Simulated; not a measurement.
## Atomic calculation for Md³⁺

- system: the mendelevium ion Md³⁺ in the configuration [Xe] 4f14 5d10 5f13 6s2 6p5 (5f5/2: 6, 5f7/2: 7, 6p1/2: 1, 6p3/2: 4).
- method: Dirac Kohn-Sham, PBE, spin-unpolarised, spherical densities, finite nucleus (the in-house radial solver)

The input:
```
Z 101
configuration [Hg] 5f6 5f7 6p1 6p4
relativity Dirac
functional pbe,pbe
spin unpolarised
j_filling energy
nucleus finite rms 5.8921 fm
c 137.035999084
```

Energies in input and log are in hartree, lengths in bohr (the nuclear radius in fm).

Hardware: 1 CPU thread, shared host.

Log:
```
1s1/2   1   2.0000       -5357.82627710
2s1/2   1   2.0000       -1038.87354371
2p1/2   1   2.0000       -1006.79153743
2p3/2   1   4.0000        -780.47337657
3s1/2   1   2.0000        -270.49089838
3p1/2   1   2.0000        -255.41526747
3p3/2   1   4.0000        -202.00969415
3d3/2   1   4.0000        -178.28017382
3d5/2   1   6.0000        -168.09943766
4s1/2   1   2.0000         -73.19056240
4p1/2   1   2.0000         -66.11797815
4p3/2   1   4.0000         -51.55660024
4d3/2   1   4.0000         -40.39845314
4d5/2   1   6.0000         -37.82816760
4f5/2   1   6.0000         -23.12306368
4f7/2   1   8.0000         -22.40487912
5s1/2   1   2.0000         -17.64361008
5p1/2   1   2.0000         -14.69635473
5p3/2   1   4.0000         -10.89836725
5d3/2   1   4.0000          -6.58634691
5d5/2   1   6.0000          -6.02717750
5f5/2   1   6.0000          -1.30381194
5f7/2   1   7.0000          -1.22252336
6s1/2   1   2.0000          -3.32088908
6p1/2   1   1.0000          -2.43104811
6p3/2   1   4.0000          -1.82823680
Etot -35808.28219626715
Ekin 46418.020654435655
Encl -94734.56576295299
Eh 13079.413393602046
Exc -571.1504813518652
err 5.233382075677517e-09
it 15
```

Orbitals:

| orbital | occupation | energy (eV) | ⟨r⟩ (bohr) | outer maximum (bohr) |
| --- | --- | --- | --- | --- |
| 1s | 2 | −145793.9 | 0.01181 | 0.00678 |
| 2s | 2 | −28269.2 | 0.04866 | 0.0418 |
| 2p1/2 | 2 | −27396.2 | 0.03877 | 0.0289 |
| 2p3/2 | 4 | −21237.8 | 0.05031 | 0.0391 |
| 3s | 2 | −7360.4 | 0.1274 | 0.119 |
| 3p1/2 | 2 | −6950.2 | 0.1188 | 0.109 |
| 3p3/2 | 4 | −5497.0 | 0.1394 | 0.129 |
| 3d3/2 | 4 | −4851.3 | 0.1196 | 0.0985 |
| 3d5/2 | 6 | −4574.2 | 0.1255 | 0.104 |
| 4s | 2 | −1991.6 | 0.2746 | 0.263 |
| 4p1/2 | 2 | −1799.2 | 0.2712 | 0.258 |
| 4p3/2 | 4 | −1402.9 | 0.3103 | 0.296 |
| 4d3/2 | 4 | −1099.3 | 0.3037 | 0.282 |
| 4d5/2 | 6 | −1029.4 | 0.3148 | 0.293 |
| 4f5/2 | 6 | −629.211 | 0.2971 | 0.244 |
| 4f7/2 | 8 | −609.668 | 0.3024 | 0.248 |
| 5s | 2 | −480.107 | 0.5569 | 0.535 |
| 5p1/2 | 2 | −399.908 | 0.5727 | 0.545 |
| 5p3/2 | 4 | −296.560 | 0.6549 | 0.619 |
| 5d3/2 | 4 | −179.224 | 0.7144 | 0.654 |
| 5d5/2 | 6 | −164.008 | 0.7423 | 0.677 |
| 6s | 2 | −90.366 | 1.223 | 1.12 |
| 6p1/2 | 1 | −66.152 | 1.352 | 1.21 |
| 6p3/2 | 4 | −49.749 | 1.606 | 1.42 |
| 5f5/2 | 6 | −35.479 | 1.033 | 0.796 |
| 5f7/2 | 7 | −33.267 | 1.067 | 0.814 |

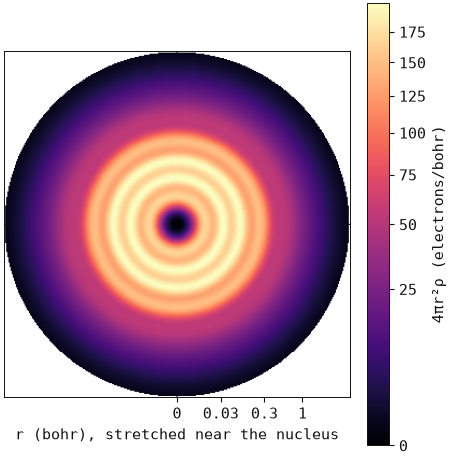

*The radial density 4πr²ρ as a disc about the nucleus, with the radius drawn as r to the power 0.3.*

There are 5 maxima, at r = 0.00730, 0.0365, 0.104, 0.251 and 0.558 bohr, parted by minima at 0.0157, 0.0643, 0.181 and 0.528 bohr, inside which lie 2.1, 10.8, 30.3 and 64.3 electrons. The outermost maximum rises little above the minimum before it. The configuration has 6 principal shells, so not every shell has a maximum of its own.

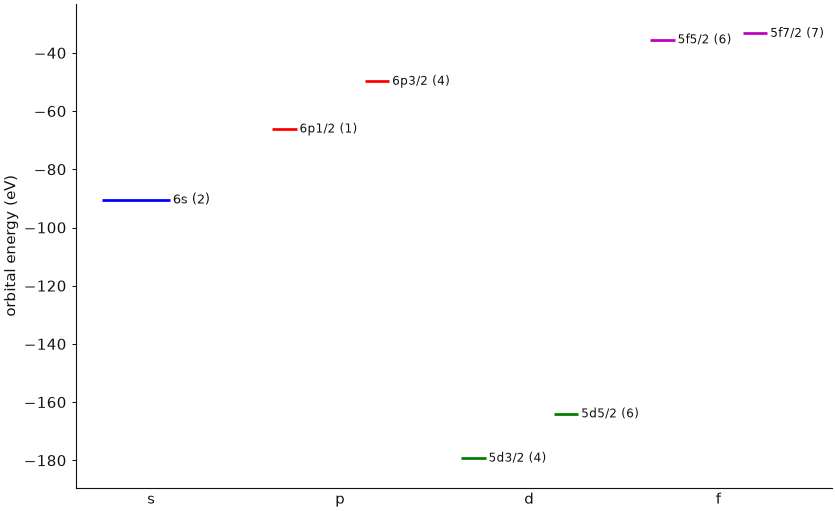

*The outer levels are drawn by angular momentum (occupations in brackets, the lower j at the left of each column).*

The highest occupied level is 5f7/2 at −33.3 eV. The highest 5 occupied levels, from the top down, are 5f7/2 (−33.3 eV), 5f5/2 (−35.5 eV), 6p3/2 (−49.7 eV), 6p1/2 (−66.2 eV), 6s (−90.4 eV). Spin-orbit splittings: 5f 2.21 eV, 6p 16.4 eV, 5d 15.2 eV.

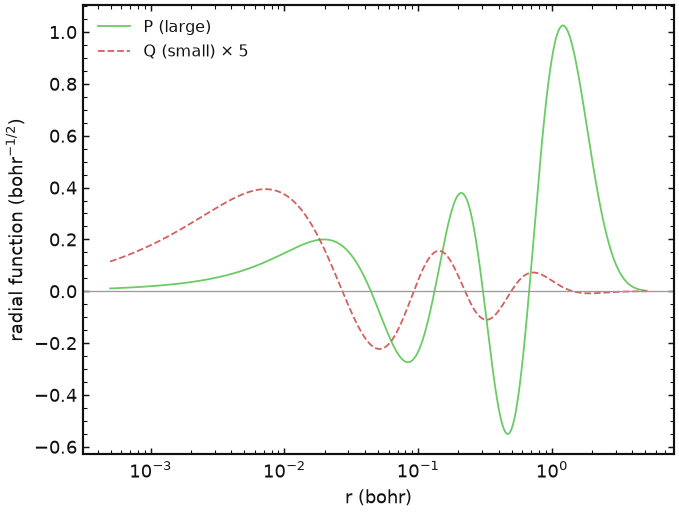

*The large and small radial components of the 6p1/2 spinor.*

The spinor has κ = 1: the large component has l = 1 and 4 radial nodes (r = 0.0443, 0.132, 0.305 and 0.675 bohr), the small one has l = 0. The small component carries 0.034 % of the norm; ⟨r⟩ = 1.35 bohr and the eigenvalue is −66.2 eV.

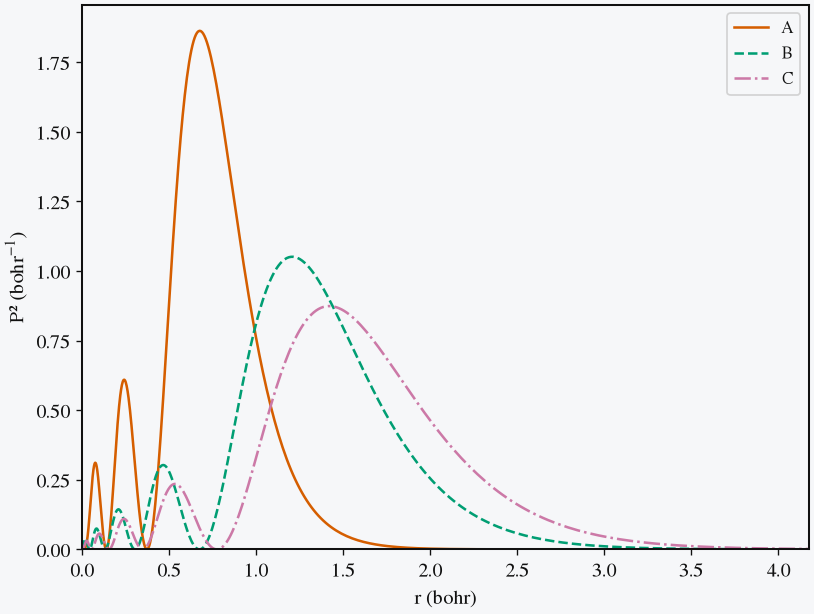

*The radial probability densities P² (large components) of 5d5/2, 6p1/2 and 6p3/2.*

A is 5d5/2; B is 6p1/2; C is 6p3/2. 5d5/2: outer maximum at 0.677 bohr, ⟨r⟩ = 0.742 bohr, 2 nodes, eigenvalue −164.0 eV; 6p1/2: outer maximum at 1.21 bohr, ⟨r⟩ = 1.35 bohr, 4 nodes, eigenvalue −66.2 eV; 6p3/2: outer maximum at 1.42 bohr, ⟨r⟩ = 1.61 bohr, 4 nodes, eigenvalue −49.7 eV. The innermost lobes are too small to be seen at this scale.

Key numbers:

```
                       quantity                value
                        outcome            converged
                   total energy  −35808.2822 hartree
                 kinetic energy   46418.0207 hartree
        electron–nucleus energy  −94734.5658 hartree
                 Hartree energy   13079.4134 hartree
    exchange–correlation energy  −571.150481 hartree
radius at density 0.001 e/bohr³            3.32 bohr
                 SCF iterations                   15
```

Cost: the run behind this took 0.23 s on one thread (processor not recorded).
